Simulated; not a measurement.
Single-point calculation of H₃S₃ (charge +1)

System: H₃S₃, charge +1.
Method: RKS r2SCAN-D4/def2-TZVPP.

The geometry comes from this level: PBE0-D4/def2-TZVP.

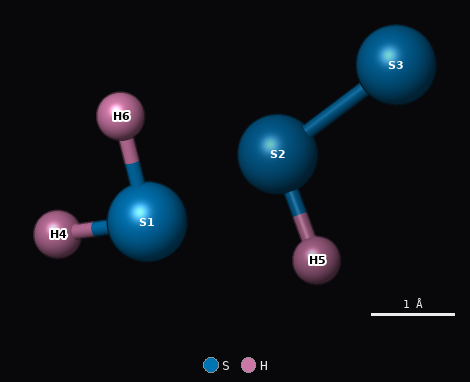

**Figure 1.** The structure (ball-and-stick view, seen at a tilt; atoms are numbered from 1 in the order of the input).

Input:
```yaml
crystal:
  periodic: [false, false, false]
  atoms:
    - {symbol: S, position_ang: [-1.502584, -0.736904, -1.011659]}
    - {symbol: S, position_ang: [0.086135, 0.985404, 0.172324]}
    - {symbol: S, position_ang: [0.374819, 0.657878, 1.999249]}
    - {symbol: H, position_ang: [-1.899362, 0.121545, -1.975367]}
    - {symbol: H, position_ang: [1.053267, 0.263569, -0.472668]}
    - {symbol: H, position_ang: [-2.520620, -0.395119, -0.195234]}
basis:
  gaussian: {orbitals: def2-TZVPP}
total_charge: 1
hamiltonian: {xc: r2scan, dispersion: d4}
```

Hardware: 2 threads of Arm Neoverse V2, 23 GiB of memory available, shared host.

Run as:
```bash
dft run in.yaml --threads 2 --pin off --events-out ev --progress --plain --max-ram 4352MiB
```

What the program printed:
```
Functional definition: r2SCAN
  name "r2SCAN"
  cite "Furness, Kaplan, Ning, Perdew & Sun, J. Phys. Chem. Lett. 11, 8208 (2020) doi:10.1021/acs.jpclett.0c02405"
  cite "Furness, Kaplan, Ning, Perdew & Sun, J. Phys. Chem. Lett. 11, 9248 (2020) doi:10.1021/acs.jpclett.0c03077"
  parent r2scan
  parameter k0 = 0.174
  parameter k1 = 0.065
  parameter a1 = 4.9479
  exchange = r2scan_x(k0 = k0, k1 = k1, a1 = a1)
  correlation = r2scan_c
1029 factors; their error is unknown
mean field evaluation 1: about -32543.1417 eV, gradient 2.9e1 eV
mean field evaluation 2: about -32542.9090 eV, gradient 3.2e1 eV
mean field evaluation 4: about -32545.0174 eV, gradient 6.2e0 eV
mean field evaluation 8: about -32545.1463 eV, gradient 1.9e-1 eV
mean field evaluation 16: about -32545.1346 eV, gradient 1.8e-4 eV
mean field -32545.13461260 eV, -1196.0116371285 hartree, gradient 5.9e-5 eV, S^2 0.000000; 1 other end points of the search recorded, 0 dependent functions left out
reference -32545.13462252 eV, -1196.0116374931 hartree; 25, 25 occupied and 143, 143 virtual orbitals, 1029 factors
Total energy: -32545.16468623 eV, -1196.0127423141 hartree
```

Key numbers:

| quantity | value |
| --- | --- |
| outcome | converged |
| total energy | −32545.1647 eV |
| mean-field energy | −32545.1346 eV |
| dispersion energy | −0.0301 eV |
| SCF solution under orbital rotations | stable |
| wall time | 4.9 s (CPU time 9.2 s) |
| peak memory | 0.2 GiB |
